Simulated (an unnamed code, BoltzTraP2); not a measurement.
# Carriers in CuI, part 2 of 3

Aim: where do the bands of CuI have their extrema, how heavy are electrons and holes, and what Seebeck coefficient follows?

unnamed code; DFT LDA, scalar-relativistic, plane waves, PAW.

So far, gap on the ground-state mesh (eV): step 2 (a first look on a coarse mesh) 1.47; step 3 (relaxing cell and atoms, k-mesh 9×9×4, smearing width 0.02 eV) 1.56. The relaxed cell has a = 4.007, c = 7.017 Å (conventional setting).

## 5. Tight relaxation

The runs that follow take small differences, which need a base closer to rest than an ordinary relaxation gives.

Input file input.yaml:

```yaml
crystal:
  lattice:
    - [4.0073328313, 0.0, 0.0]
    - [-2.0036664156, 3.4704520333, 0.0]
    - [0.0, 0.0, 7.0170498059]
  atoms:
    - { symbol: Cu, position: [0.6666666667, 0.3333333333, 0.5941580608] }
    - { symbol: Cu, position: [0.3333333333, 0.6666666667, 0.4058419392] }
    - { symbol: I, position: [0.3333333333, 0.6666666667, 0.767339827] }
    - { symbol: I, position: [0.6666666667, 0.3333333333, 0.232660173] }
kpoints:
  mp_grid: { grid: [9, 9, 4] }
hamiltonian:
  xc: lda
scf:
  occupations: { method: fixed }
output:
  forces: true
  stress: true
  eigenvalues: true
  write_density: true
  write_potential: true
  elf: true
  volumetric_format: npy
relax:
  adjacent_minimum: "off"
  f_tol: 0.001
  max_steps: 60
  cell: { stress_tol: 0.01 }
```

Launch:

```bash
> dft run input.yaml --threads 2 --pin off --max-ram 5120MiB --backend cpu --events-out ev --progress --plain --runs-dir out
```

Numbers of over 12 decimals in the logs are rounded to 6 here.

The log of the run:

```text
[...]
Crystal: 4 atoms, lattice volume = 97.588 Å³
Basis set: ecut = 420 eV, 1943 PW (Γ)
Bands: 44, of which v1, the nominal top of the filled ones, is band 36 counted from 1 (35 counted from 0)
Symmetry: 12 space group operations
[...]
k-points: 43 of 324
[...]
SCF iter   1: F=—  HF=-27823.639232 eV  |F-HF|=—  |Δ(HF+E_count)|=         —  Δρ=1.25e-2  dr2=7.00e-2  ethr=1.77e-3  ⟨swp⟩=5.1  Hψ=6504  notcnv=0  defer=242
[...]
SCF iter   8: F=-27823.621752 eV  HF=-27823.621752 eV  |F-HF|=7.08e-8  |Δ(HF+E_count)|=   3.27e-8  Δρ=1.02e-5  dr2=9.23e-8  ethr=1.39e-10  ⟨swp⟩=17.3  Hψ=15947  notcnv=0
SCF 1 converged in 8 iterations: F = -27823.621752 eV  dr2 = 9.23e-8
[...]
relax step   1: F+E_penalty+E_count = -27823.62175204 eV  Δ(F+E_penalty+E_count) = +0.000e0 eV  max|allowed force component| = 2.646e-4 eV/Å  Δτ_max = 0.0000 Å  P = -0.007 GPa  Ω = 97.588 Å³  (8 SCF iters, dr2 threshold 1.00e-7 eV, accepted)
Crystal: 4 atoms, lattice volume = 97.546 Å³
[...]
SCF iter   7: F=-27823.621768 eV  HF=-27823.621768 eV  |F-HF|=1.46e-11  |Δ(HF+E_count)|=  3.64e-11  Δρ=2.09e-7  dr2=5.25e-11  ethr=1.00e-12  ⟨swp⟩=11.4  Hψ=11711  notcnv=0
SCF 2 converged in 7 iterations: F = -27823.621768 eV  dr2 = 5.25e-11
relax step   2: F+E_penalty+E_count = -27823.62176772 eV  Δ(F+E_penalty+E_count) = -1.567e-5 eV  max|allowed force component| = 8.388e-4 eV/Å  Δτ_max = 0.0007 Å  P = -0.001 GPa  Ω = 97.546 Å³  energy of the carried Pulay correction = +1.456e-5 eV  (7 SCF iters, dr2 threshold 2.85e-10 eV, accepted)
[...]
SCF iter   6: F=-27823.621756 eV  HF=-27823.621756 eV  |F-HF|=3.64e-12  |Δ(HF+E_count)|=  3.64e-12  Δρ=4.05e-8  dr2=1.15e-12  ethr=1.00e-12  ⟨swp⟩=14.3  Hψ=12133  notcnv=0
SCF 3 converged in 6 iterations: F = -27823.621756 eV  dr2 = 1.15e-12
relax step   3: F+E_penalty+E_count = -27823.62175554 eV  Δ(F+E_penalty+E_count) = +1.218e-5 eV  max|allowed force component| = 8.396e-4 eV/Å  Δτ_max = 0.0000 Å  P = -0.001 GPa  Ω = 97.546 Å³  stress off target by 3.98e-3 GPa  SCF on the basis re-selected at this cell (its energy is not comparable with the rows above)  (6 SCF iters)
[...]
SCF converged after 6 iterations
Free energy (F): -27823.621756 eV
[...]
Internal energy: -27823.621756 eV  (E = F + TS)
E sigma→0 (E₀):  -27823.621756 eV
Fermi energy:    9.473596 eV
[...]
--- Forces (eV/Å), atoms counted from 1 ---
  atom   1  Cu    -0.00000000     0.00000000    -0.00036412
  atom   2  Cu     0.00000000    -0.00000000     0.00036412
  atom   3  I      0.00000000     0.00000000    -0.00083961
  atom   4  I      0.00000000    -0.00000000     0.00083961
  max |Σ_I F_I| component: 2.31e-18 eV/Å
--- Stress (GPa, compression-positive) ---
        0.001126       0.000000       0.000000
        0.000000       0.001126      -0.000000
        0.000000      -0.000000      -0.003976
  P = ⅓ Tr σ = -0.0006 GPa (-0.006 kbar)
--- Band table (eV; the first three rows and the last of 43) ---
  k-point 0: bands = [... 32 lower, 8.9781, 8.9955, 9.4736, 9.4736, 11.0365, 12.5094, 14.1893, 15.2127, ... 4 higher]
  k-point 1: bands = [... 32 lower, 9.0267, 9.0267, 9.4030, 9.4030, 11.8686, 12.5474, 13.9909, 15.0217, ... 4 higher]
  k-point 2: bands = [... 32 lower, 9.1069, 9.1069, 9.3007, 9.3007, 12.5201, 12.5981, 13.9844, 14.9023, ... 4 higher]
  k-point 42: bands = [... 32 lower, 7.6404, 8.2025, 8.2025, 8.4886, 12.5418, 12.5418, 13.4353, 15.0984, ... 4 higher]
--- Relaxed structure (2 steps of the walk, 2 accepted, 1 SCFs on fresh bases) ---
[...]
cell:  # Å, volume = 97.5462 Å³
    - [4.007140, -2.8866022258298185e-11, 0]
    - [-2.003570, 3.470285, 0]
    - [0, 0, 7.014726]
  atoms:
    - { symbol: Cu, position: [0.666667, 0.333333, 0.594185] }
    - { symbol: Cu, position: [0.333333, 0.666667, 0.405815] }
    - { symbol: I, position: [0.333333, 0.666667, 0.767441] }
    - { symbol: I, position: [0.666667, 0.333333, 0.232559] }
```

Run time: 10 s. Hardware: 2 threads of Intel Xeon Platinum 8488C (Sapphire Rapids), shared host; peak memory 0.54 GiB; 20 s of CPU time.

Little changed from the start: no atom moved by 0.005 Å and no cell edge by 0.1 %.

This step gave:

```yaml
pressure: -5.75e-4 GPa
volume_per_atom: 24.39 Å³
```

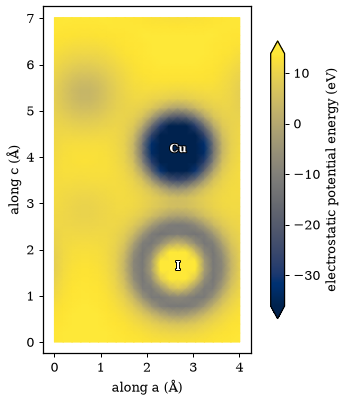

Electrostatic potential energy in the ac plane at fractional y = 0.333, with atoms of Cu and I within 0.2 Å of it. With pseudopotentials it is smooth inside the atoms' cores, unlike the true potential.

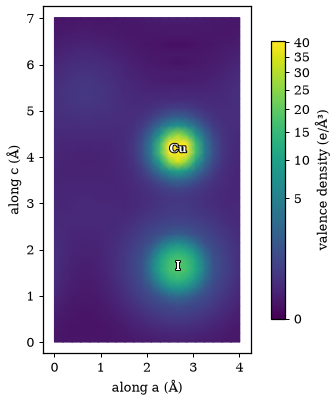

Valence density in the ac plane at fractional y = 0.333, with atoms of Cu and I within 0.2 Å of it. It is the smooth field of the valence electrons, not physical close to the nuclei. The colour scale is stretched toward low values.

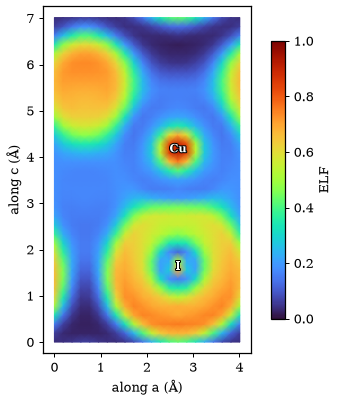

ELF in the ac plane at fractional y = 0.333, with atoms of Cu and I within 0.2 Å of it. It is the smooth field of the valence electrons, not physical close to the nuclei.

## 6. Bands over the whole zone

Transport needs the bands over the whole zone. They are solved at fixed density on 18×18×8 points, with empty bands.

Input file input.yaml:

```yaml
crystal:
  lattice:
    - [4.0071397345, 0.0, 0.0]
    - [-2.0035698672, 3.4702848066, 0.0]
    - [0.0, 0.0, 7.0147263177]
  atoms:
    - { symbol: Cu, position: [0.6666666667, 0.3333333333, 0.594184771] }
    - { symbol: Cu, position: [0.3333333333, 0.6666666667, 0.405815229] }
    - { symbol: I, position: [0.3333333333, 0.6666666667, 0.7674405086] }
    - { symbol: I, position: [0.6666666667, 0.3333333333, 0.2325594914] }
kpoints:
  mp_grid: { grid: [9, 9, 4] }
  band_path:
    path:
      - [[0.0, 0.0, 0.0], [0.5, 0.0, 0.0], [0.33333333, 0.33333333, 0.0], [0.0, 0.0, 0.0], [0.0, 0.0, 0.5], [0.5, 0.0, 0.5], [0.33333333, 0.33333333, 0.5], [0.0, 0.0, 0.5]]
      - [[0.5, 0.0, 0.5], [0.5, 0.0, 0.0]]
      - [[0.33333333, 0.33333333, 0.5], [0.33333333, 0.33333333, 0.0]]
    npoints: 8
hamiltonian:
  xc: lda
scf:
  occupations: { method: gaussian, width: 0.01 }
  n_extra_bands: 10
output:
  eigenvalues: true
  boltztrap: { nscf_kmesh: [18, 18, 8] }
checkpoint:
  read: start.run
  write: ck
  compress: false
  write_wavefunctions: false
  write_every: 100000
```

The log of the run:

```text
[...]
Crystal: 4 atoms, lattice volume = 97.546 Å³
Basis set: ecut = 420 eV, 1943 PW (Γ)
Bands: 46, of which v1, the nominal top of the filled ones, is band 36 counted from 1 (35 counted from 0)
Symmetry: 12 space group operations
[...]
k-points: 43 of 324
[...]
Stability of the state it starts from, as read at its close in the unpolarized treatment: not read negative (Ritz values of 1 − χ₀K, real part plus size of imaginary part, from 1.3 to 6.1, by its mixing steps under the symmetry group of the SCF that read it)
[...]
SCF iter   3: F=-27823.621756 eV  HF=-27823.621756 eV  |F-HF|=1.09e-11  |Δ(HF+E_count)|=  4.00e-11  Δρ=2.09e-7  dr2=1.51e-11  ethr=1.00e-12  ⟨swp⟩=1.0  Hψ=4128  notcnv=0
SCF 1 converged in 3 iterations: F = -27823.621756 eV  dr2 = 1.51e-11
[...]
NSCF: frozen V_eff on 75 k-points
[...]
SCF converged after 3 iterations
Free energy (F): -27823.621756 eV
[...]
Internal energy: -27823.621756 eV  (E = F + TS)
E sigma→0 (E₀):  -27823.621756 eV
Fermi energy:    10.255082 eV
[...]
--- Band table (eV; the first three rows and the last of 43) ---
  k-point 0: bands = [... 32 lower, 8.9781, 8.9955, 9.4736, 9.4736, 11.0365, 12.5094, 14.1893, 15.2127, ... 6 higher]
  k-point 1: bands = [... 32 lower, 9.0267, 9.0267, 9.4030, 9.4030, 11.8686, 12.5474, 13.9909, 15.0217, ... 6 higher]
  k-point 2: bands = [... 32 lower, 9.1069, 9.1069, 9.3007, 9.3007, 12.5201, 12.5981, 13.9844, 14.9023, ... 6 higher]
  k-point 42: bands = [... 32 lower, 7.6404, 8.2025, 8.2025, 8.4886, 12.5418, 12.5418, 13.4353, 15.0984, ... 6 higher]
```

It took 17 s on 2 threads; peak memory 0.8 GiB; 34 s of CPU time.

Electronic bands along the path, in eV, zero at the Fermi level of the run; v1 is the highest filled band, c1 the lowest empty one:

```csv
point,v4,v3,v2,v1,c1,c2,c3,c4
Γ,-1.28,-1.26,-0.78,-0.78,0.78,2.25,3.93,4.96
M,-2.41,-2.39,-2.34,-1.01,2.10,2.31,3.06,4.35
K,-2.60,-2.29,-2.29,-1.47,1.76,3.79,3.79,6.51
Γ,-1.28,-1.26,-0.78,-0.78,0.78,2.25,3.93,4.96
A,-1.15,-1.15,-0.95,-0.95,2.27,2.34,3.73,4.65
L,-2.48,-2.30,-2.09,-1.30,1.57,1.90,2.82,3.79
H,-2.62,-2.05,-2.05,-1.77,2.29,2.29,3.18,4.84
A,-1.15,-1.15,-0.95,-0.95,2.27,2.34,3.73,4.65
jump to L,-2.48,-2.30,-2.09,-1.30,1.57,1.90,2.82,3.79
M,-2.41,-2.39,-2.34,-1.01,2.10,2.31,3.06,4.35
jump to H,-2.62,-2.05,-2.05,-1.77,2.29,2.29,3.18,4.84
K,-2.60,-2.29,-2.29,-1.47,1.76,3.79,3.79,6.51
```

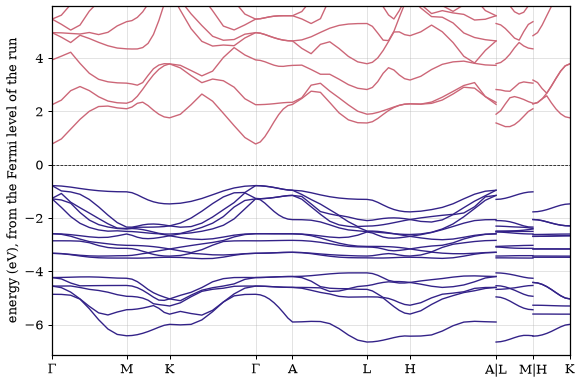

Electronic bands along the path; lines of filled and empty bands in two colours.

On this path the gap is direct, 1.56 eV, with the valence top at Γ and the conduction bottom at Γ.

## 7. Search between mesh points

An extremum need not lie on a mesh point. Small steps around each candidate give slope and curvature, and a Newton step moves towards the true extremum.

input.yaml, the sections that differ from step 6:

```yaml
kpoints:
  mp_grid: { grid: [9, 9, 4] }
output:
  eigenvalues: true
  eigenstates:
    kpoints:
      - [0.0, 0.444444444, -0.375]
      - [0.032075015, 0.428406937, -0.375]
      - [0.0, 0.472222222, -0.375]
      - [0.0, 0.444444444, -0.31885086]
      - [0.022680461, 0.452746069, -0.375]
      - [0.022680461, 0.413462359, -0.375]
      - [0.022680461, 0.433104214, -0.335296562]
      - [0.022680461, 0.433104214, -0.414703438]
      - [0.0, 0.464086299, -0.335296562]
      - [0.0, 0.464086299, -0.414703438]
      - [-0.032075015, 0.460481952, -0.375]
      - [0.0, 0.416666667, -0.375]
      - [0.0, 0.444444444, -0.43114914]
      - [-0.022680461, 0.43614282, -0.375]
      - [-0.022680461, 0.47542653, -0.375]
      - [-0.022680461, 0.455784675, -0.414703438]
      - [-0.022680461, 0.455784675, -0.335296562]
      - [0.0, 0.424802589, -0.414703438]
      - [0.0, 0.424802589, -0.335296562]
# crystal, hamiltonian, scf, checkpoint: as in step 6
```

The log of the run:

```text
[...]
Crystal: 4 atoms, lattice volume = 97.546 Å³
Basis set: ecut = 420 eV, 1943 PW (Γ)
Bands: 46, of which v1, the nominal top of the filled ones, is band 36 counted from 1 (35 counted from 0)
Symmetry: 12 space group operations
[...]
k-points: 43 of 324
[...]
SCF iter   3: F=-27823.621756 eV  HF=-27823.621756 eV  |F-HF|=1.09e-11  |Δ(HF+E_count)|=  4.00e-11  Δρ=2.09e-7  dr2=1.51e-11  ethr=1.00e-12  ⟨swp⟩=1.0  Hψ=4128  notcnv=0
SCF 1 converged in 3 iterations: F = -27823.621756 eV  dr2 = 1.51e-11
[...]
SCF converged after 3 iterations
Free energy (F): -27823.621756 eV
[...]
Internal energy: -27823.621756 eV  (E = F + TS)
E sigma→0 (E₀):  -27823.621756 eV
Fermi energy:    10.255082 eV
[...]
--- Band table (eV; the first three rows and the last of 43) ---
  k-point 0: bands = [... 32 lower, 8.9781, 8.9955, 9.4736, 9.4736, 11.0365, 12.5094, 14.1893, 15.2127, ... 6 higher]
  k-point 1: bands = [... 32 lower, 9.0267, 9.0267, 9.4030, 9.4030, 11.8686, 12.5474, 13.9909, 15.0217, ... 6 higher]
  k-point 2: bands = [... 32 lower, 9.1069, 9.1069, 9.3007, 9.3007, 12.5201, 12.5981, 13.9844, 14.9023, ... 6 higher]
  k-point 42: bands = [... 32 lower, 7.6404, 8.2025, 8.2025, 8.4886, 12.5418, 12.5418, 13.4353, 15.0984, ... 6 higher]
```

Wall time 3.6 s (2 threads); peak memory 0.51 GiB; 7 s of CPU time.

## 8. Search between mesh points

input.yaml, the sections that differ from step 7:

```yaml
output:
  eigenvalues: true
  eigenstates:
    kpoints:
      - [0.0, 0.427721958, -0.336870987]
      - [0.010691672, 0.422376122, -0.336870987]
      - [0.0, 0.436981217, -0.336870987]
      - [0.0, 0.427721958, -0.318154607]
      - [0.007560154, 0.430489166, -0.336870987]
      - [0.007560154, 0.417394596, -0.336870987]
      - [0.007560154, 0.423941881, -0.323636508]
      - [0.007560154, 0.423941881, -0.350105466]
      - [0.0, 0.434269243, -0.323636508]
      - [0.0, 0.434269243, -0.350105466]
      - [-0.010691672, 0.433067793, -0.336870987]
      - [0.0, 0.418462698, -0.336870987]
      - [0.0, 0.427721958, -0.355587367]
      - [-0.007560154, 0.424954749, -0.336870987]
      - [-0.007560154, 0.438049319, -0.336870987]
      - [-0.007560154, 0.431502034, -0.350105466]
      - [-0.007560154, 0.431502034, -0.323636508]
      - [0.0, 0.421174673, -0.350105466]
      - [0.0, 0.421174673, -0.323636508]
# crystal, kpoints, hamiltonian, scf, checkpoint: as in step 7
```

The log of the run:

```text
[...]
Crystal: 4 atoms, lattice volume = 97.546 Å³
Basis set: ecut = 420 eV, 1943 PW (Γ)
Bands: 46, of which v1, the nominal top of the filled ones, is band 36 counted from 1 (35 counted from 0)
Symmetry: 12 space group operations
[...]
k-points: 43 of 324
[...]
--- Band table (eV; the first three rows and the last of 43) ---
  k-point 0: bands = [... 32 lower, 8.9781, 8.9955, 9.4736, 9.4736, 11.0365, 12.5094, 14.1893, 15.2127, ... 6 higher]
  k-point 1: bands = [... 32 lower, 9.0267, 9.0267, 9.4030, 9.4030, 11.8686, 12.5474, 13.9909, 15.0217, ... 6 higher]
  k-point 2: bands = [... 32 lower, 9.1069, 9.1069, 9.3007, 9.3007, 12.5201, 12.5981, 13.9844, 14.9023, ... 6 higher]
  k-point 42: bands = [... 32 lower, 7.6404, 8.2025, 8.2025, 8.4886, 12.5418, 12.5418, 13.4353, 15.0984, ... 6 higher]
[key lines of the parts left out:]
SCF converged after 3 iterations
Free energy (F): -27823.621756 eV
Fermi energy:    10.255082 eV
```

The job ended after 3.7 s (2 threads; peak memory 0.51 GiB; 7 s of CPU time).

## 9. Effective masses

The curvature is taken from levels at small steps around each extremum, in 13 directions and at two step lengths.

input.yaml, the sections that differ from step 8:

```yaml
output:
  eigenvalues: true
  eigenstates:
    kpoints:
      - [0.0, 0.0, 0.0]
      - [0.005102049, -0.002551024, 0.0]
      - [0.0, 0.004418504, 0.0]
      - [0.0, 0.0, 0.008931427]
      - [0.003607693, 0.001320507, 0.0]
      - [0.003607693, -0.004928201, 0.0]
      - [0.003607693, -0.001803847, 0.006315473]
      - [0.003607693, -0.001803847, -0.006315473]
      [... 204 more points cut here ...]
# crystal, kpoints, hamiltonian, scf, checkpoint: as in step 8
```

The log of the run:

```text
[...]
Crystal: 4 atoms, lattice volume = 97.546 Å³
Basis set: ecut = 420 eV, 1943 PW (Γ)
Bands: 46, of which v1, the nominal top of the filled ones, is band 36 counted from 1 (35 counted from 0)
Symmetry: 12 space group operations
[...]
k-points: 43 of 324
[...]
SCF iter   3: F=-27823.621756 eV  HF=-27823.621756 eV  |F-HF|=1.09e-11  |Δ(HF+E_count)|=  4.00e-11  Δρ=2.09e-7  dr2=1.51e-11  ethr=1.00e-12  ⟨swp⟩=1.0  Hψ=4128  notcnv=0
SCF 1 converged in 3 iterations: F = -27823.621756 eV  dr2 = 1.51e-11
[...]
SCF converged after 3 iterations
Free energy (F): -27823.621756 eV
[...]
Internal energy: -27823.621756 eV  (E = F + TS)
E sigma→0 (E₀):  -27823.621756 eV
Fermi energy:    10.255082 eV
[...]
--- Band table (eV; the first three rows and the last of 43) ---
  k-point 0: bands = [... 32 lower, 8.9781, 8.9955, 9.4736, 9.4736, 11.0365, 12.5094, 14.1893, 15.2127, ... 6 higher]
  k-point 1: bands = [... 32 lower, 9.0267, 9.0267, 9.4030, 9.4030, 11.8686, 12.5474, 13.9909, 15.0217, ... 6 higher]
  k-point 2: bands = [... 32 lower, 9.1069, 9.1069, 9.3007, 9.3007, 12.5201, 12.5981, 13.9844, 14.9023, ... 6 higher]
  k-point 42: bands = [... 32 lower, 7.6404, 8.2025, 8.2025, 8.4886, 12.5418, 12.5418, 13.4353, 15.0984, ... 6 higher]
```

Elapsed: 13 s, on 2 threads; peak memory 0.72 GiB; 26 s of CPU time.

Numbers from this step:

```
gap                             : 1.563 eV
least direct gap at the extrema : 1.563 eV
```

Principal masses from central differences at 0.008 and 0.03 1/Å; none where several bands meet, where no mass tensor could be fitted or where the gap at the point is too small for a parabola. Band extrema:

```csv
band,point,k1,k2,k3,valleys in the zone,degeneracy,E - E_VBM (eV),direct gap there (eV),m1 (m_e),m2 (m_e),m3 (m_e),DOS mass of one valley (m_e),conductivity mass (m_e),non-parabolicity (1/eV)
conduction,Γ,0,0,0,1,1,1.563,1.563,0.154,0.22,0.22,0.195,0.193,-
conduction,"(0,0.43,-0.34)",0,0.4271,-0.3371,6,1,2.097,2.542,0.269,0.295,0.588,0.36,0.34,-
conduction,K,0.3333,0.3333,0,2,1,2.544,3.229,0.302,0.473,0.473,0.408,0.398,-
valence,Γ,0,0,0,1,2,0,1.563,-,-,-,-,-,-
```

Cartesian directions of the cell. Directional masses, by row:

```csv
band,point,branch from the edge,offset from the edge (eV),m along 100 (m_e),m along 010 (m_e),m along 001 (m_e),m along 110 (m_e),m along 101 (m_e),m along 011 (m_e),m along 111 (m_e)
conduction,Γ,1,0,0.22,0.22,0.154,0.22,0.181,0.181,0.193
conduction,"(0,0.43,-0.34)",1,0,0.295,0.56,0.275,0.386,0.285,0.32,0.312
conduction,K,1,0,0.473,0.473,0.302,0.473,0.369,0.369,0.398
valence,Γ,1,0,3.03,3.04,2.45,3.04,2.75,3.97,2.31
valence,Γ,2,0,0.204,0.204,2.45,0.204,0.376,0.361,0.301
```

The refined gap is 1.563 eV, within a few meV of the value on the ground-state mesh. Spin–orbit coupling is left out, and with these heavy atoms it can move the edges and change the masses.

(Continued in part 3 of 3.)

[Launcher and loader lines and one remark on files are left out of these logs.]

[Logs are printed without paths, hosts, clocks, repeated set-up lines and the standing remarks that a program may print on its own settings, such as how far it seeks lower states.]

[Hosts, paths, dates, database ids (printed as entryN), source tags and the programs' standing remarks are cut or masked in the printed files.]
